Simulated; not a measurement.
**Run report: GaSb, single-point calculation**

The run: single-point calculation of GaSb (4 atoms in the cell). Method and program: DFT LDA, scalar-relativistic, plane waves, PAW, PAW set soft_1, no spin polarisation.

The structure derives from a Materials Project entry. Figures and captions count atoms from 1; the log counts them from 0 in places.

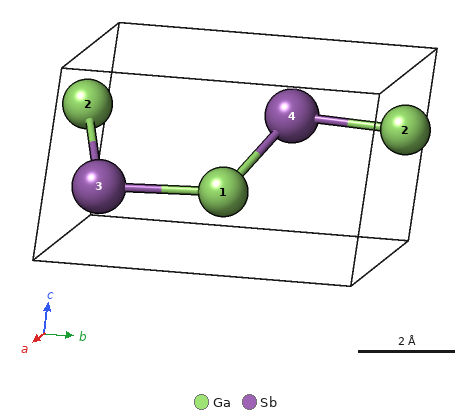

**Figure 1.** The input geometry (ball-and-stick view of the cell of the calculation, set on other vectors, seen slightly off an axis; atoms are numbered from 1 in the order of the input).

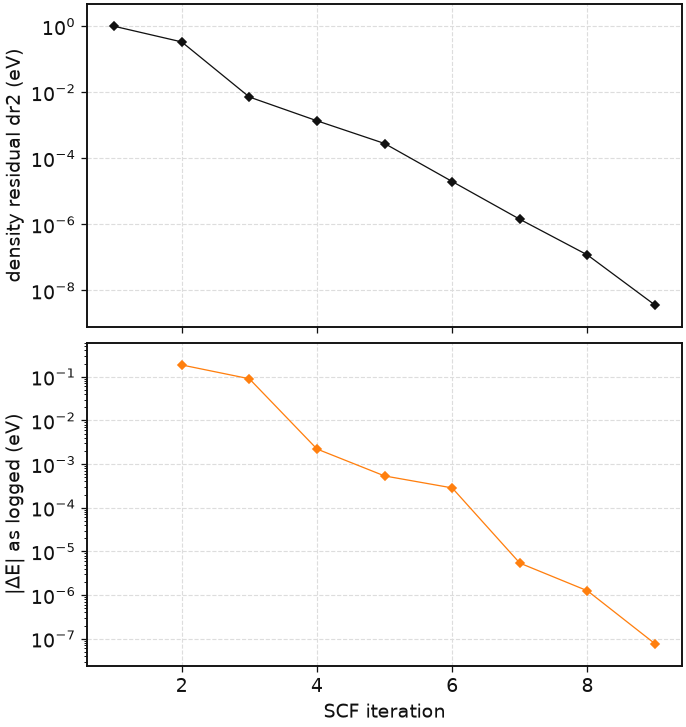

**Figure 2.** Convergence of the self-consistent field: density residual dr2 and size of the energy change against the SCF iteration. The residual falls at every step.

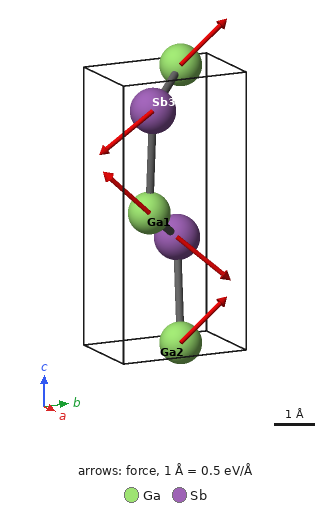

**Figure 3.** Forces on the atoms as red arrows (ball-and-stick view of the cell of the calculation, seen slightly off an axis; atoms are numbered from 1 in the order of the input). The largest act on Sb3, Sb4 (0.88 eV/Å); Ga1, Ga2 (0.84 eV/Å). The geometry is not a stationary point of this energy.

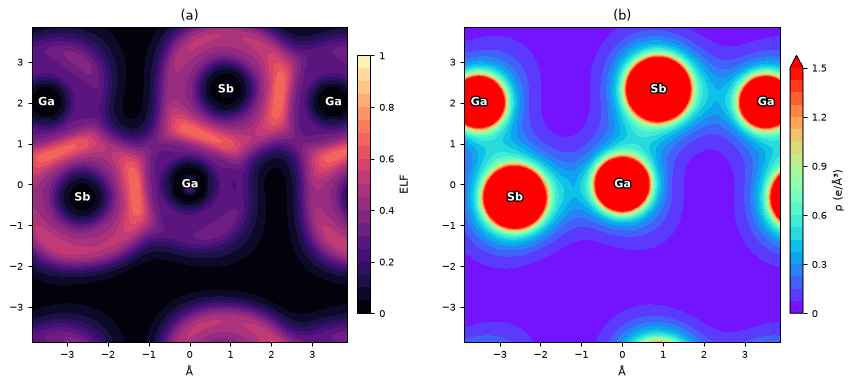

**Figure 4.** (a) electron localisation function; (b) valence pseudo-density on the (101) plane of the conventional cell. Ga–Sb (2.49 Å): ρ at the midpoint is about 0.52 e/Å³; the ELF peaks at about 0.65 between the atoms. Away from the nuclei the density in this plane falls to 0.01 e/Å³ at its lowest. Core electrons are frozen (PAW), so the fields are smoothed inside the atomic spheres.

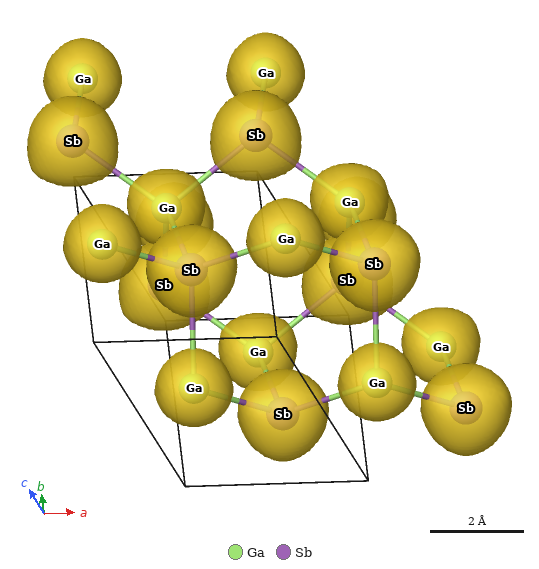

**Figure 5.** Isosurface of the valence charge density (pseudo) at 0.6 e/Å³ (yellow), seen at an oblique angle. Sticks mark near contacts. The outline is the cell set on symmetry axes. At this value the density breaks into separate islands; it holds about 75 % of the electrons treated as valence (semicore included). It is pinched off along the Ga–Sb (2.49 Å) and Ga–Sb (2.61 Å) contacts. On the grid the lowest density along these lines, outside the cores, is 0.51 e/Å³ (Ga–Sb, 2.49 Å) and 0.42 e/Å³ (Ga–Sb, 2.61 Å).

These pictures come from the run below.

Input:
```yaml
crystal:
  lattice:
    - [3.9630470194, 0.0, 0.0]
    - [-1.9815235097, 3.6904294572, 0.0]
    - [0.0, 0.0, 7.0280426172]
  atoms:
    - { symbol: Ga, position: [0.618911745, 0.3333333333, 0.5004759561] }
    - { symbol: Ga, position: [0.381088255, 0.6666666667, 0.0004759561] }
    - { symbol: Sb, position: [0.7133670642, 0.3333333333, 0.8744240439] }
    - { symbol: Sb, position: [0.2866329358, 0.6666666667, 0.3744240439] }
basis:
  ecutwfc: 420
kpoints:
  mp_grid: { grid: [9, 9, 6] }
hamiltonian:
  xc: lda
  pseudopotentials: { kind: paw, paw: { folder: soft_1 } }
scf:
  occupations: { method: gaussian, width: 0.03 }
output:
  forces: true
  stress: true
  eigenvalues: true
  write_density: true
  write_potential: true
  elf: true
  volumetric_format: npy
```

Launched with:
```bash
dft run input.yaml --threads 2 --pin off --max-ram 4096MiB --backend cpu --events-out ev --progress --plain --runs-dir out
```

What the program printed:
```
Warning: [file] the record states the generating functional pbe (its physics header spells it `PBE`), which answers neither for hamiltonian.xc's functional nor for the lda family's — results may be inconsistent (PPs are generated against a specific XC)
Warning: [file] the record states the generating functional pbe (its physics header spells it `PBE`), which answers neither for hamiltonian.xc's functional nor for the lda family's — results may be inconsistent (PPs are generated against a specific XC)
Engine: dft, aarch64-unknown-linux-gnu
Pseudopotentials: kind: paw
Pseudopotential: Ga, paw, valence charge 13, recommended cutoff 420 eV (normal), [file]
Pseudopotential: Sb, paw, valence charge 15, recommended cutoff 420 eV (normal), [file]
Functional definition: SPW92
  exchange = slater_x
  correlation = pw_c
Crystal: 4 atoms, lattice volume = 102.788 Å³
Basis set: ecut = 420 eV, 2017 PW (Γ)
Bands: 34, of which v1, the nominal top of the filled ones, is band 28 counted from 1 (27 counted from 0)
Symmetry: 2 space group operations
Space group: P21 (ITA 4), of the structure as read, at distance tolerance 4.7e-5 Å
k-points: 164 of 486 (time reversal used)
Non-local potential: Ga, projectors of the file, l = 0: 2, l = 1: 2, l = 2: 3, l = 3: 1
Non-local potential: Sb, projectors of the file, l = 0: 2, l = 1: 2, l = 2: 2, l = 3: 1
PAW form: soft (Blöchl's): semilocal exchange-correlation on the pseudo side does not see the compensation charge
PAW frozen core: Ga, regenerated for the run's functional, and the local potential with it (the file was generated under x = pbe(κ = 0.804, μ = 0.2195149727645171), c = pbe(β = 0.06672455060314922))
PAW frozen core: Sb, regenerated for the run's functional, and the local potential with it (the file was generated under x = pbe(κ = 0.804, μ = 0.2195149727645171), c = pbe(β = 0.06672455060314922))
PAW one-centre angular grid: Ga, 590 points (default); XC on 64 Gauss nodes
PAW one-centre angular grid: Sb, 590 points (default); XC on 64 Gauss nodes
Initial density: superposition of atomic densities (chi_scale 0.1, normalization cell, long waves kept (reshape's long-wave potential 0.00 eV rms))
Initial wavefunctions: pseudopotential atomic-orbital guess
Functional: x = slater, c = lda
SCF iter   1: F=—  HF=-20086.169463 eV  |F-HF|=—  |Δ(HF+E_count)|=         —  Δρ=3.37e-2  dr2=9.89e-1  ethr=3.10e-3  ⟨swp⟩=6.9  Hψ=23358  notcnv=0
preconditioner: auto → Resta (q_TF=auto, 2.466 Å⁻¹)  ε∞=3.3  [insulator: Δε(μ)=0.394 eV  Ē_g=14.469 eV  σ=0.030 eV  W_gap=1.00  n_scr=22 (ndim 8)  ℏωp=22.0 eV  f_vac=0.005  D(μ)=0.00/eV (n_scr^D=0)  ε∞_Penn≈3.3]
SCF iter   2: F=—  HF=-20085.983682 eV  |F-HF|=—  |Δ(HF+E_count)|=   1.86e-1  Δρ=1.92e-2  dr2=3.32e-1  ethr=1.77e-3  ⟨swp⟩=2.0  Hψ=7621  notcnv=0  defer=251
SCF iter   3: F=—  HF=-20085.893932 eV  |F-HF|=—  |Δ(HF+E_count)|=   8.98e-2  Δρ=2.30e-3  dr2=7.13e-3  ethr=5.93e-4  ⟨swp⟩=2.3  Hψ=7444  notcnv=0  defer=251
SCF iter   4: F=—  HF=-20085.891724 eV  |F-HF|=—  |Δ(HF+E_count)|=   2.21e-3  Δρ=1.14e-3  dr2=1.36e-3  ethr=1.27e-5  ⟨swp⟩=2.0  Hψ=10650  notcnv=0  defer=251
SCF iter   5: F=—  HF=-20085.892258 eV  |F-HF|=—  |Δ(HF+E_count)|=   5.34e-4  Δρ=5.61e-4  dr2=2.79e-4  ethr=2.42e-6  ⟨swp⟩=2.0  Hψ=8277  notcnv=0  defer=251
SCF iter   6: F=—  HF=-20085.891975 eV  |F-HF|=—  |Δ(HF+E_count)|=   2.84e-4  Δρ=1.45e-4  dr2=1.97e-5  ethr=4.98e-7  ⟨swp⟩=2.0  Hψ=8277  notcnv=0  defer=251
SCF iter   7: F=—  HF=-20085.891980 eV  |F-HF|=—  |Δ(HF+E_count)|=   5.38e-6  Δρ=3.67e-5  dr2=1.42e-6  ethr=3.51e-8  ⟨swp⟩=2.0  Hψ=8422  notcnv=0  defer=251
SCF iter   8: F=—  HF=-20085.891981 eV  |F-HF|=—  |Δ(HF+E_count)|=   1.25e-6  Δρ=9.49e-6  dr2=1.18e-7  ethr=2.54e-9  ⟨swp⟩=2.1  Hψ=6190  notcnv=0  defer=251
SCF iter   9: F=-20085.891981 eV  HF=-20085.891981 eV  |F-HF|=1.40e-9  |Δ(HF+E_count)|=   7.63e-8  Δρ=2.02e-6  dr2=3.58e-9  ethr=1.79e-10  ⟨swp⟩=14.0  Hψ=39544  notcnv=0
SCF 1 converged in 9 iterations: F = -20085.891981 eV  dr2 = 3.58e-9
  greatest PAW one-centre occupation: 0.996 electrons in one spin orbital (limit 2), on the Sb atom at site 3 (counted from 0), in its partial waves of l = 2
SCF converged after 9 iterations
Free energy (F): -20085.891981 eV
Harris-Foulkes:  -20085.891981 eV  (|F-HF|=1.40e-9)
Internal energy: -20085.891981 eV  (E = F + TS)
E sigma→0 (E₀):  -20085.891981 eV
Fermi energy:    9.233851 eV
--- Per-component energies (eV) ---
  E_band       = -465.931492
  E_kinetic    = 559.917039
  E_local      = -6489.751846  (includes V_loc(G=0)·N_el)
  E_nonlocal   = 607.442289
  E_hartree    = 3349.296005
  E_xc         = -325.055413
  E_vxc        = -297.839977  (∫ρ·V_xc dr)
  E_paw        = -12624.348146  (= ΣΔE_a)
  E_vpaw       = -1544.292320  (= ΣTr[D̂ρ^β])
  E_aug_tail   = -0.000203  (compensation charges beyond the density's cutoff)
  E_ewald      = -5167.966289
  E_core_change = 4.574584  (= ΣΔE_core)
  E_smearing   = -0.000000  (= −TS)
  E_closure    = 0.000000  (closes the sum)
  Σ components = -20085.891981   (vs F -20085.891981, Δ=0.00e0)
--- Forces (eV/Å), atoms counted from 1 ---
  atom   1  Ga     0.09267667    -0.62627436     0.55485708
  atom   2  Ga    -0.09267667     0.62627436     0.55485708
  atom   3  Sb    -0.12516970    -0.66693829    -0.55486313
  atom   4  Sb     0.12516970     0.66693829    -0.55486313
  max |Σ_I F_I| component: 1.21e-5 eV/Å
--- Stress (GPa, compression-positive) ---
       11.852169       0.240210       0.000000
        0.240210       2.784927       0.000000
        0.000000       0.000000       0.291836
  P = ⅓ Tr σ = 4.9763 GPa (49.763 kbar)
--- Band table (eV; the first three rows and the last of 164) ---
  k-point 0: bands = ["-19.8943", "-19.8942", "-19.8818", "-19.8804", "-19.8768", "-19.8761", "-19.8593", "-19.8574", "-19.8514", "-19.8471", "-6.4061", "-6.3812", "-6.3783", "-6.3670", "-6.3626", "-6.3551", "-6.3111", "-6.3099", "-6.3083", "-6.3018", "-3.3499", "-1.6950", "2.1255", "7.6366", "8.0502", "8.8180", "8.8594", "9.1282", "9.5326", "9.7147", "11.6467", "11.6732", "12.1846", "13.3633"]
  k-point 1: bands = ["-19.8943", "-19.8942", "-19.8817", "-19.8805", "-19.8767", "-19.8762", "-19.8592", "-19.8575", "-19.8511", "-19.8474", "-6.4044", "-6.3827", "-6.3773", "-6.3666", "-6.3637", "-6.3563", "-6.3108", "-6.3099", "-6.3079", "-6.3021", "-3.2762", "-1.8814", "2.4715", "7.4356", "7.7692", "8.1569", "8.7560", "9.0664", "9.7180", "10.5123", "11.7584", "11.7719", "12.2962", "13.2009"]
  k-point 2: bands = ["-19.8943", "-19.8942", "-19.8815", "-19.8808", "-19.8766", "-19.8763", "-19.8587", "-19.8578", "-19.8503", "-19.8482", "-6.3996", "-6.3870", "-6.3746", "-6.3668", "-6.3650", "-6.3592", "-6.3102", "-6.3098", "-6.3066", "-6.3031", "-3.0597", "-2.2903", "3.3561", "5.9685", "7.9080", "8.3132", "8.4929", "8.8563", "9.8469", "10.5300", "12.0374", "12.5856", "12.8141", "12.9133"]
  k-point 163: bands = ["-19.8973", "-19.8973", "-19.8751", "-19.8751", "-19.8717", "-19.8717", "-19.8537", "-19.8537", "-19.8505", "-19.8505", "-6.4385", "-6.4385", "-6.3485", "-6.3485", "-6.3418", "-6.3418", "-6.3173", "-6.3173", "-6.3048", "-6.3048", "-1.1213", "-1.1213", "2.3865", "2.3865", "6.0994", "6.0994", "6.7204", "6.7204", "10.1165", "10.1165", "11.6537", "11.6537", "14.0680", "14.0680"]
```

Results in brief:

```json
{"quantity": "outcome", "value": "converged"}
{"quantity": "space group (tolerance 0.01 Å)", "value": "P2₁ (4)"}
{"quantity": "electrons treated", "value": "56"}
{"quantity": "free energy", "value": "−20085.8920 eV"}
{"quantity": "Fermi energy", "value": "9.234 eV"}
{"quantity": "gap on the k-point mesh", "value": "0.22 eV"}
{"quantity": "pressure", "value": "4.98 GPa"}
{"quantity": "largest force (length of the vector)", "value": "0.877 eV/Å"}
{"quantity": "hardware", "value": "2 threads of Arm Neoverse N1, 98 GiB of memory available, shared host"}
{"quantity": "wall time", "value": "61 s (CPU time 2 min)"}
{"quantity": "peak memory", "value": "0.62 GiB"}
```

Remarks:

Warnings of the run: the PAW datasets were made with another functional.
